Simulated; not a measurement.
# C_Al in AlN (P6_3mc), charge +1

Wanted: the geometry of C_Al at charge +1 in AlN (P6_3mc), and the states that it brings. We take a cell of 72 host atoms with 1 Al taken out and 1 C put in.

Method: plane-wave PAW DFT, r2SCAN; relaxation and single points of a defect supercell at fixed charge in a uniform background.

## (1) The structure

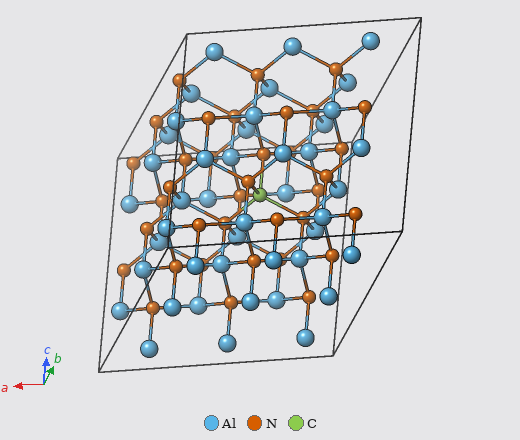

The starting structure, seen from a free direction (aluminium blue, nitrogen orange, carbon green). Some periodic images of atoms are drawn too.

The cell holds 72 atoms: 35 Al, 36 N and 1 C. Cell: a = 9.320 Å, b = 9.320 Å, c = 9.956 Å, α = 90.0°, β = 90.0°, γ = 120.0°. It derives from AlN (space group P6_3mc). Nearest the centre at fractional (0.444, 0.556, 0.500): C34 at 0.00 Å, N11 at 1.89 Å, N43 at 1.89 Å, N35 at 1.89 Å, N40 at 1.90 Å, Al9 at 3.07 Å, Al13 at 3.07 Å, Al41 at 3.07 Å. The cell carries charge +1.

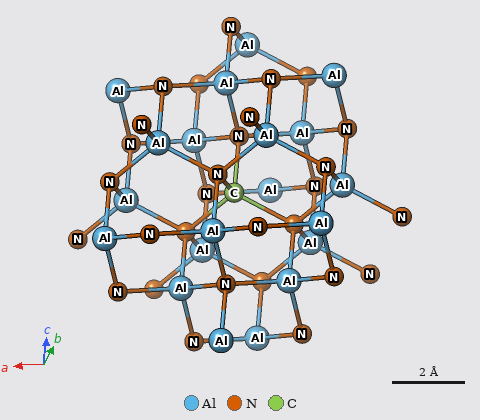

The atoms within 5 Å of the centre.

Structure file:

```xyz
72
Lattice="9.3196 0.0000 0.0000 -4.6598 8.0710 0.0000 0.0000 0.0000 9.9565" Properties=species:S:1:pos:R:3 pbc="T T T"
Al    1.5533    0.8968    2.4852
Al    0.0000    1.7936    4.9743
N     1.5533    0.8968    4.3848
N     0.0000    1.7936    1.8957
Al    1.5533    0.8968    7.4634
Al    0.0000    1.7936    9.9525
N     1.5533    0.8968    9.3631
N     0.0000    1.7936    6.8739
Al    0.0000    3.5871    2.4852
Al   -1.5533    4.4839    4.9743
N     0.0000    3.5871    4.3848
N    -1.5533    4.4839    1.8957
Al    0.0000    3.5871    7.4634
Al   -1.5533    4.4839    9.9525
N     0.0000    3.5871    9.3631
N    -1.5533    4.4839    6.8739
Al   -1.5533    6.2774    2.4852
Al   -3.1065    7.1742    4.9743
N    -1.5533    6.2774    4.3848
N    -3.1065    7.1742    1.8957
Al   -1.5533    6.2774    7.4634
Al   -3.1065    7.1742    9.9525
N    -1.5533    6.2774    9.3631
N    -3.1065    7.1742    6.8739
Al    4.6598    0.8968    2.4852
Al    3.1065    1.7936    4.9743
N     4.6598    0.8968    4.3848
N     3.1065    1.7936    1.8957
Al    4.6598    0.8968    7.4634
Al    3.1065    1.7936    9.9525
N     4.6598    0.8968    9.3631
N     3.1065    1.7936    6.8739
Al    3.1065    3.5871    2.4852
C     1.5533    4.4839    4.9743
N     3.1065    3.5871    4.3848
N     1.5533    4.4839    1.8957
Al    3.1065    3.5871    7.4634
Al    1.5533    4.4839    9.9525
N     3.1065    3.5871    9.3631
N     1.5533    4.4839    6.8739
Al    1.5533    6.2774    2.4852
Al    0.0000    7.1742    4.9743
N     1.5533    6.2774    4.3848
N     0.0000    7.1742    1.8957
Al    1.5533    6.2774    7.4634
Al    0.0000    7.1742    9.9525
N     1.5533    6.2774    9.3631
N     0.0000    7.1742    6.8739
Al    7.7663    0.8968    2.4852
Al    6.2130    1.7936    4.9743
N     7.7663    0.8968    4.3848
N     6.2130    1.7936    1.8957
Al    7.7663    0.8968    7.4634
Al    6.2130    1.7936    9.9525
N     7.7663    0.8968    9.3631
N     6.2130    1.7936    6.8739
Al    6.2130    3.5871    2.4852
Al    4.6598    4.4839    4.9743
N     6.2130    3.5871    4.3848
N     4.6598    4.4839    1.8957
Al    6.2130    3.5871    7.4634
Al    4.6598    4.4839    9.9525
N     6.2130    3.5871    9.3631
N     4.6598    4.4839    6.8739
Al    4.6598    6.2774    2.4852
Al    3.1065    7.1742    4.9743
N     4.6598    6.2774    4.3848
N     3.1065    7.1742    1.8957
Al    4.6598    6.2774    7.4634
Al    3.1065    7.1742    9.9525
N     4.6598    6.2774    9.3631
N     3.1065    7.1742    6.8739
```

Known beforehand: the electronic dielectric constant, (4.49, 4.49, 4.72), and the static one, (8.15, 8.15, 9.65), computed on the host (DFPT, PBEsol, on the r2SCAN cell), and a cell off the functional's own equilibrium shifts the ionic part.

The cell's shortest repeat is 9.3 Å.

## (2) Geometry, r2SCAN

Each atom starts 0.05 Å or so off its site in a random direction: a symmetric start keeps its symmetry, and would miss off-centre moves and Jahn–Teller distortions. Forces are taken at one point at (¼, ¼, ¼). The cell holds 1 electron fewer than the neutral one, with a uniform background that keeps it neutral on the whole.

File qp1.relax/input.yaml:

```yaml
crystal:
  lattice:
    - [9.31956554, 9.0e-08, 0.0]
    - [-4.65978284, 8.07098046, 0.0]
    - [0.0, 0.0, 9.95647772]
  atoms:
    - { symbol: Al, position: [0.22222222, 0.11111111, 0.24960167] }
    - { symbol: Al, position: [0.11111111, 0.22222222, 0.49960167] }
    - { symbol: "N", position: [0.22222222, 0.11111111, 0.44039833] }
    - { symbol: "N", position: [0.11111111, 0.22222222, 0.19039833] }
    - { symbol: Al, position: [0.22222222, 0.11111111, 0.74960167] }
    - { symbol: Al, position: [0.11111111, 0.22222222, 0.99960167] }
    - { symbol: "N", position: [0.22222222, 0.11111111, 0.94039833] }
    - { symbol: "N", position: [0.11111111, 0.22222222, 0.69039833] }
    - { symbol: Al, position: [0.22222222, 0.44444444, 0.24960167] }
    - { symbol: Al, position: [0.11111111, 0.55555556, 0.49960167] }
    - { symbol: "N", position: [0.22222222, 0.44444444, 0.44039833] }
    - { symbol: "N", position: [0.11111111, 0.55555556, 0.19039833] }
    - { symbol: Al, position: [0.22222222, 0.44444444, 0.74960167] }
    - { symbol: Al, position: [0.11111111, 0.55555556, 0.99960167] }
    - { symbol: "N", position: [0.22222222, 0.44444444, 0.94039833] }
    - { symbol: "N", position: [0.11111111, 0.55555556, 0.69039833] }
    - { symbol: Al, position: [0.22222222, 0.77777778, 0.24960167] }
    - { symbol: Al, position: [0.11111111, 0.88888889, 0.49960167] }
    - { symbol: "N", position: [0.22222222, 0.77777778, 0.44039833] }
    - { symbol: "N", position: [0.11111111, 0.88888889, 0.19039833] }
    - { symbol: Al, position: [0.22222222, 0.77777778, 0.74960167] }
    - { symbol: Al, position: [0.11111111, 0.88888889, 0.99960167] }
    - { symbol: "N", position: [0.22222222, 0.77777778, 0.94039833] }
    - { symbol: "N", position: [0.11111111, 0.88888889, 0.69039833] }
    - { symbol: Al, position: [0.55555556, 0.11111111, 0.24960167] }
    - { symbol: Al, position: [0.44444444, 0.22222222, 0.49960167] }
    - { symbol: "N", position: [0.55555556, 0.11111111, 0.44039833] }
    - { symbol: "N", position: [0.44444444, 0.22222222, 0.19039833] }
    - { symbol: Al, position: [0.55555556, 0.11111111, 0.74960167] }
    - { symbol: Al, position: [0.44444444, 0.22222222, 0.99960167] }
    - { symbol: "N", position: [0.55555556, 0.11111111, 0.94039833] }
    - { symbol: "N", position: [0.44444444, 0.22222222, 0.69039833] }
    - { symbol: Al, position: [0.55555556, 0.44444444, 0.24960167] }
    - { symbol: C, position: [0.44444444, 0.55555556, 0.49960167] }
    - { symbol: "N", position: [0.55555556, 0.44444444, 0.44039833] }
    - { symbol: "N", position: [0.44444444, 0.55555556, 0.19039833] }
    - { symbol: Al, position: [0.55555556, 0.44444444, 0.74960167] }
    - { symbol: Al, position: [0.44444444, 0.55555556, 0.99960167] }
    - { symbol: "N", position: [0.55555556, 0.44444444, 0.94039833] }
    - { symbol: "N", position: [0.44444444, 0.55555556, 0.69039833] }
    - { symbol: Al, position: [0.55555556, 0.77777778, 0.24960167] }
    - { symbol: Al, position: [0.44444444, 0.88888889, 0.49960167] }
    - { symbol: "N", position: [0.55555556, 0.77777778, 0.44039833] }
    - { symbol: "N", position: [0.44444444, 0.88888889, 0.19039833] }
    - { symbol: Al, position: [0.55555556, 0.77777778, 0.74960167] }
    - { symbol: Al, position: [0.44444444, 0.88888889, 0.99960167] }
    - { symbol: "N", position: [0.55555556, 0.77777778, 0.94039833] }
    - { symbol: "N", position: [0.44444444, 0.88888889, 0.69039833] }
    - { symbol: Al, position: [0.88888889, 0.11111111, 0.24960167] }
    - { symbol: Al, position: [0.77777778, 0.22222222, 0.49960167] }
    - { symbol: "N", position: [0.88888889, 0.11111111, 0.44039833] }
    - { symbol: "N", position: [0.77777778, 0.22222222, 0.19039833] }
    - { symbol: Al, position: [0.88888889, 0.11111111, 0.74960167] }
    - { symbol: Al, position: [0.77777778, 0.22222222, 0.99960167] }
    - { symbol: "N", position: [0.88888889, 0.11111111, 0.94039833] }
    - { symbol: "N", position: [0.77777778, 0.22222222, 0.69039833] }
    - { symbol: Al, position: [0.88888889, 0.44444444, 0.24960167] }
    - { symbol: Al, position: [0.77777778, 0.55555556, 0.49960167] }
    - { symbol: "N", position: [0.88888889, 0.44444444, 0.44039833] }
    - { symbol: "N", position: [0.77777778, 0.55555556, 0.19039833] }
    - { symbol: Al, position: [0.88888889, 0.44444444, 0.74960167] }
    - { symbol: Al, position: [0.77777778, 0.55555556, 0.99960167] }
    - { symbol: "N", position: [0.88888889, 0.44444444, 0.94039833] }
    - { symbol: "N", position: [0.77777778, 0.55555556, 0.69039833] }
    - { symbol: Al, position: [0.88888889, 0.77777778, 0.24960167] }
    - { symbol: Al, position: [0.77777778, 0.88888889, 0.49960167] }
    - { symbol: "N", position: [0.88888889, 0.77777778, 0.44039833] }
    - { symbol: "N", position: [0.77777778, 0.88888889, 0.19039833] }
    - { symbol: Al, position: [0.88888889, 0.77777778, 0.74960167] }
    - { symbol: Al, position: [0.77777778, 0.88888889, 0.99960167] }
    - { symbol: "N", position: [0.88888889, 0.77777778, 0.94039833] }
    - { symbol: "N", position: [0.77777778, 0.88888889, 0.69039833] }
  host:
    repeats: [3, 3, 2]
    atoms:
      - { symbol: Al, position: [0.66666667, 0.33333333, 0.49920333] }
      - { symbol: Al, position: [0.33333333, 0.66666667, 0.99920333] }
      - { symbol: "N", position: [0.66666667, 0.33333333, 0.88079667] }
      - { symbol: "N", position: [0.33333333, 0.66666667, 0.38079667] }
total_charge: 1
basis:
  ecutwfc: 500
  xc_grid: 2
hamiltonian:
  xc: r2scan
  pseudopotentials: { kind: paw, paw: { folder: soft_1 } }
kpoints:
  mp_grid: { grid: [1, 1, 1], shift: [0.25, 0.25, 0.25] }
scf:
  occupations: { method: fixed }
  max_iter: 60
output:
  forces: true
  charged_corrections:
    epsilon: [4.49, 4.49, 4.72]
    static_epsilon: [8.15, 8.15, 9.65]
    defect_position: [0.444444, 0.555556, 0.499602]
relax:
  f_tol: 0.02
  max_steps: 80
  random_displacement: { amplitude: 0.05, seed: 1909 }
checkpoint:
  write: "../qp1.relax.run"
  compress: false
  write_wavefunctions: true
  write_every: 100000
```

Run with:

```console
> dft run input.yaml --threads 4 --pin off --max-ram 7536MiB --backend cpu --events-out ev --progress --plain --runs-dir out
```

Numbers of over 12 decimals in the logs are rounded to 6 here.

Log:

```text
[... repeated set-up lines and file paths are left out, and long positions are rounded to six places ...]
Engine: dft, x86_64-unknown-linux-gnu
Pseudopotentials: kind: paw
Pseudopotential: Al, paw, valence charge 3, recommended cutoff 500 eV (meta_gga), soft_1/Al.paw
Pseudopotential: N, paw, valence charge 5, recommended cutoff 500 eV (meta_gga), soft_1/N.paw
Pseudopotential: C, paw, valence charge 4, recommended cutoff 500 eV (meta_gga), soft_1/C.paw
Functional definition: r2SCAN
  parameter k0 = 0.174
  parameter k1 = 0.065
  parameter a1 = 4.9479
  exchange = r2scan_x(k0 = k0, k1 = k1, a1 = a1)
  correlation = r2scan_c
Crystal: 72 atoms, lattice volume = 748.907 Å³
Basis set: ecut = 500 eV, 18913 PW (Γ), exchange–correlation on 144×144×150 points (8 copies of the dense FFT grid, shifted against one another)
Bands: 216, of which v1, the nominal top of the filled ones, is band 144 counted from 1 (143 counted from 0)
Symmetry: 1 space group operations
k-points: 1
Non-local potential: Al, projectors of the file, l = 0: 2, l = 1: 2, l = 2: 1
Non-local potential: N, projectors of the file, l = 0: 2, l = 1: 2, l = 2: 1
Non-local potential: C, projectors of the file, l = 0: 2, l = 1: 2, l = 2: 1
PAW form: soft (Blöchl's): semilocal exchange-correlation on the pseudo side does not see the compensation charge
PAW frozen core: Al, regenerated for the run's functional (the file was generated under x = pbe(κ = 0.804, μ = 0.219515), c = pbe(β = 0.066725))
PAW frozen core: N, regenerated for the run's functional (the file was generated under x = pbe(κ = 0.804, μ = 0.219515), c = pbe(β = 0.066725))
PAW frozen core: C, regenerated for the run's functional (the file was generated under x = pbe(κ = 0.804, μ = 0.219515), c = pbe(β = 0.066725))
PAW one-centre angular grid: Al, 302 points (default); XC on 160 Gauss nodes
PAW one-centre angular grid: N, 302 points (default); XC on 160 Gauss nodes
PAW one-centre angular grid: C, 302 points (default); XC on 219 of its mesh's 2255 points in the sphere
Initial density: superposition of atomic densities (chi_scale 0.1, normalization cell, long waves kept (reshape's long-wave potential 0.19 eV rms))
Initial wavefunctions: pseudopotential atomic-orbital guess
Functional: x = r2scan, c = r2scan; τ floored in thin density (d = 2e-4 eV/Å³)
SCF iter   1: F=—  HF=-33177.329347 eV  |F-HF|=—  |Δ(HF+E_count)|=         —  Δρ=1.40e-1  dr2=1.88e2  dr2_τ=1.99e1  ethr=3.10e-3  ⟨swp⟩=5.0  Hψ=683  notcnv=0  defer=69
preconditioner: auto → Resta (q_TF=auto, 2.327 Å⁻¹)  ε∞=3.3  [insulator: Δε(μ)=4.771 eV  Ē_g=15.183 eV  n_scr=156 (ndim 8)  ℏωp=23.0 eV  f_vac=0.000  ε∞_Penn≈3.3]
SCF iter   2: F=—  HF=-33131.265542 eV  |F-HF|=—  |Δ(HF+E_count)|=    4.61e1  Δρ=4.98e-2  dr2=1.25e1  dr2_τ=4.32e0  ethr=3.10e-3  ⟨swp⟩=4.0  Hψ=377  notcnv=0  defer=70
SCF iter   3: F=—  HF=-33134.810529 eV  |F-HF|=—  |Δ(HF+E_count)|=    3.54e0  Δρ=2.59e-2  dr2=3.35e0  dr2_τ=2.26e-1  ethr=3.10e-3  ⟨swp⟩=2.0  Hψ=336  notcnv=0  defer=68
SCF iter   4: F=—  HF=-33135.295912 eV  |F-HF|=—  |Δ(HF+E_count)|=   4.85e-1  Δρ=1.11e-2  dr2=1.15e0  dr2_τ=1.64e-1  ethr=1.16e-3  ⟨swp⟩=3.0  Hψ=337  notcnv=0  defer=70
SCF iter   5: F=—  HF=-33135.089458 eV  |F-HF|=—  |Δ(HF+E_count)|=   2.06e-1  Δρ=1.72e-3  dr2=1.34e-2  dr2_τ=1.38e-3  ethr=4.01e-4  ⟨swp⟩=3.0  Hψ=261  notcnv=0  defer=70
SCF iter   6: F=—  HF=-33135.091724 eV  |F-HF|=—  |Δ(HF+E_count)|=   2.27e-3  Δρ=4.60e-4  dr2=1.76e-3  dr2_τ=1.49e-4  ethr=4.64e-6  ⟨swp⟩=3.0  Hψ=295  notcnv=0  defer=70
SCF iter   7: F=—  HF=-33135.091280 eV  |F-HF|=—  |Δ(HF+E_count)|=   4.44e-4  Δρ=1.56e-4  dr2=1.98e-4  dr2_τ=1.88e-5  ethr=6.11e-7  ⟨swp⟩=2.0  Hψ=361  notcnv=0  defer=70
SCF iter   8: F=—  HF=-33135.091283 eV  |F-HF|=—  |Δ(HF+E_count)|=   3.00e-6  Δρ=4.99e-5  dr2=1.84e-5  dr2_τ=3.04e-6  ethr=6.89e-8  ⟨swp⟩=2.0  Hψ=292  notcnv=0  defer=70
SCF iter   9: F=-33135.091280 eV  HF=-33135.091281 eV  |F-HF|=4.67e-7  |Δ(HF+E_count)|=   2.62e-6  Δρ=1.45e-5  dr2=1.26e-6  dr2_τ=2.08e-7  ethr=3.47e-9  ⟨swp⟩=3.0  Hψ=508  notcnv=0
SCF 1 converged in 9 iterations: F = -33135.091280 eV  dr2 = 1.26e-6
  greatest PAW one-centre occupation: 0.803 electrons in one spin orbital (limit 2), on the N atom at site 42 (counted from 0), in its partial waves of l = 0
relax step   1: F+E_penalty+E_count = -33135.09128012 eV  Δ(F+E_penalty+E_count) = +0.000e0 eV  max|allowed force component| = 3.737e0 eV/Å  Δτ_max = 0.0000 Å  (9 SCF iters, dr2 threshold 1.00e-5 eV, accepted)
[...]
relax step   2: F+E_penalty+E_count = -33138.02677716 eV  Δ(F+E_penalty+E_count) = -2.935e0 eV  max|allowed force component| = 3.059e0 eV/Å  Δτ_max = 0.1763 Å  (6 SCF iters, dr2 threshold 1.00e-4 eV, accepted)
relax step   3: F+E_penalty+E_count = -33139.62144209 eV  Δ(F+E_penalty+E_count) = -1.595e0 eV  max|allowed force component| = 3.733e-1 eV/Å  Δτ_max = 0.1961 Å  (6 SCF iters, dr2 threshold 1.00e-4 eV, accepted)
relax step   4: F+E_penalty+E_count = -33139.70454791 eV  Δ(F+E_penalty+E_count) = -8.311e-2 eV  max|allowed force component| = 5.792e-1 eV/Å  Δτ_max = 0.0421 Å  (6 SCF iters, dr2 threshold 8.71e-6 eV, accepted)
relax step   5: F+E_penalty+E_count = -33139.72460695 eV  Δ(F+E_penalty+E_count) = -2.006e-2 eV  max|allowed force component| = 1.137e-1 eV/Å  Δτ_max = 0.0152 Å  (4 SCF iters, dr2 threshold 2.10e-5 eV, accepted)
relax step   6: F+E_penalty+E_count = -33139.72558184 eV  Δ(F+E_penalty+E_count) = -9.749e-4 eV  max|allowed force component| = 2.784e-2 eV/Å  Δτ_max = 0.0048 Å  (5 SCF iters, dr2 threshold 8.08e-7 eV, accepted)
[...]
relax step   7: F+E_penalty+E_count = -33139.72567841 eV  Δ(F+E_penalty+E_count) = -9.657e-5 eV  max|allowed force component| = 6.336e-3 eV/Å  Δτ_max = 0.0018 Å  (5 SCF iters, accepted)
NSCF: frozen V_eff on 1 k-points
the band table was solved once a step of the walk had ended and its energy, with any forces and stress, was formed, with the checks that follow a solve (1208 applications of the Hamiltonian). They found nothing against the state; [...]
iter 1 solved again at ethr=6.08e-12 eV; its pass at ethr=3.10e-3 eV (dr2=1.75e-8 eV) is discarded
SCF iter   1: F=—  HF=-33139.725678 eV  |F-HF|=—  |Δ(HF+E_count)|=         —  Δρ=1.58e-6  dr2=1.75e-8  dr2_τ=2.83e-9  ethr=6.08e-12  ⟨swp⟩=1.0  Hψ=602  notcnv=0
SCF iter   2: F=-33139.725678 eV  HF=-33139.725678 eV  |F-HF|=1.55e-9  |Δ(HF+E_count)|=  1.46e-11  Δρ=6.82e-7  dr2=3.20e-9  dr2_τ=3.84e-10  ethr=6.08e-12  ⟨swp⟩=3.0  Hψ=508  notcnv=0
SCF 8 converged in 2 iterations: F = -33139.725678 eV  dr2 = 3.20e-9
NSCF: frozen V_eff on 1 k-points
the band table was solved once a step of the walk had ended and its energy, with any forces and stress, was formed, with the checks that follow a solve (770 applications of the Hamiltonian). They found nothing against the state; [...]
SCF converged after 2 iterations
Free energy (F): -33139.725678 eV
Harris-Foulkes:  -33139.725678 eV  (|F-HF|=1.55e-9)
Internal energy: -33139.725678 eV  (E = F + TS)
E sigma→0 (E₀):  -33139.725678 eV
Fermi energy:    6.632655 eV
--- Per-component energies (eV) ---
  E_band       = 370.183815
  E_kinetic    = 5694.735669
  E_local      = -7803.650920  (includes V_loc(G=0)·N_el)
  E_nonlocal   = 1576.476710
  E_hartree    = 2903.139743
  E_xc         = -3457.318353
  E_vxc        = -4248.268798  (∫ρ·V_xc dr)
  E_paw        = -21399.473330  (= ΣΔE_a)
  E_vpaw       = -882.928771  (= ΣTr[D̂ρ^β])
  E_aug_tail   = 0.000376  (compensation charges beyond the density's cutoff)
  E_vtau       = 227.539870  (kinetic-family band-sum trace: ∫τ·v_τ [+ j·A + Jᵃ·Aᵃ] dr)
  E_ewald      = -10650.442684
  E_core_change = -3.192890  (= ΣΔE_core)
  E_smearing   = -0.000000  (= −TS)
  E_closure    = 0.000000  (closes the sum)
  E_deformation_potential = 17.072258  (in the stress; not in F)
  Σ components = -33139.725678   (vs F -33139.725678, Δ=0.00e0)
--- Forces (eV/Å), atoms counted from 1 ---
  atom   1  Al    -0.00059172    -0.00178983     0.00144234
  atom   2  Al    -0.00018530     0.00107309     0.00177408
  [... 6 atoms left out ...]
  atom   9  Al    -0.00287097    -0.00164013    -0.00092733
  [... 1 atom left out ...]
  atom  11  N     -0.00215989    -0.00094979     0.00432972
  [... 1 atom left out ...]
  atom  13  Al     0.00132782    -0.00078427    -0.00648756
  [... 20 atoms left out ...]
  atom  34  C     -0.00131215    -0.00239796    -0.00100426
  atom  35  N      0.00098713     0.00066848     0.00303083
  [... 1 atom left out ...]
  atom  37  Al     0.00256529    -0.00317357    -0.00428868
  [... 2 atoms left out ...]
  atom  40  N     -0.00376674    -0.00007303     0.00253976
  atom  41  Al     0.00002942     0.00190750    -0.00166838
  [... 1 atom left out ...]
  atom  43  N      0.00389187    -0.00071851    -0.00023498
  [... 1 atom left out ...]
  atom  45  Al     0.00011948    -0.00004223    -0.00192631
  [... 27 atoms left out ...]
  max |Σ_I F_I| component: 2.93e-2 eV/Å
--- Charged-cell corrections in eV (Makov–Payne, q = +1.000 e, ε = [8.150, 8.150, 9.650]) ---
  F (periodic)     = -33139.725678  (uncorrected; the corrections below are reported, never added to it)
  E_corr1          = +0.262777  (monopole, q²α_M/2ε̄L, of the cell on which ε is isotropic)
  F Makov-Payne    = -33139.462901  (F + E_corr1; no measured alignment; for a localised charge, not one spread in a band: unchecked)
  no potential alignment in this run, which stands beside a crystal: run the host's input off dft write-host-input, and read the two finished runs by dft place-levels (neither reads a slab, a wire or a sheet, whose cell leaves a vacuum)
--- Band table (eV) ---
  k-point 0: bands = ["-10.8859", "-8.6851", "-8.4403", "-8.4005", [... 208 left out ...] "17.6940", "17.7579", "17.7952", "17.8709"]
--- Relaxed structure (7 steps of the walk, 7 accepted, 0 SCFs on fresh bases) ---
  F+E_penalty+E_count = -33139.72567841 eV   max|allowed force component| = 6.336e-3 eV/Å
  atoms:
    - { symbol: Al, position: [0.221583, 0.110868, 0.249636] }
    - { symbol: Al, position: [0.115757, 0.222882, 0.501460] }
    [... 6 atoms left out ...]
    - { symbol: Al, position: [0.228658, 0.447717, 0.251690] }
    [... 1 atom left out ...]
    - { symbol: N, position: [0.257257, 0.462600, 0.449709] }
    [... 1 atom left out ...]
    - { symbol: Al, position: [0.221155, 0.443950, 0.742851] }
    [... 20 atoms left out ...]
    - { symbol: C, position: [0.443923, 0.555387, 0.503182] }
    - { symbol: N, position: [0.537051, 0.462149, 0.449822] }
    [... 1 atom left out ...]
    - { symbol: Al, position: [0.555179, 0.444017, 0.742768] }
    [... 2 atoms left out ...]
    - { symbol: N, position: [0.444036, 0.555206, 0.659783] }
    - { symbol: Al, position: [0.551464, 0.770506, 0.251696] }
    [... 1 atom left out ...]
    - { symbol: N, position: [0.536629, 0.741953, 0.449765] }
    [... 1 atom left out ...]
    - { symbol: Al, position: [0.555264, 0.778049, 0.742831] }
    [... 27 atoms left out ...]
```

It took 53 s on 4 threads of Intel Xeon Platinum 8375C at 2.90GHz (Ice Lake), shared host; peak memory 1.7 GiB.

(Continued in part 2 of 2.)

[Logs are printed without paths, hosts, clocks, repeated set-up lines and the standing remarks that a program may print on its own settings, such as how far it seeks lower states.]

[Hosts, paths, dates, database ids (printed as entryN), source tags and the programs' standing remarks are cut or masked in the printed files.]

[A defect's name tells the site on which it was built; relaxed atoms can leave that site.]

[For some hosts the program warned that the k-mesh of the response run may be too coarse for force constants and the static dielectric constant; such warnings are not shown here.]
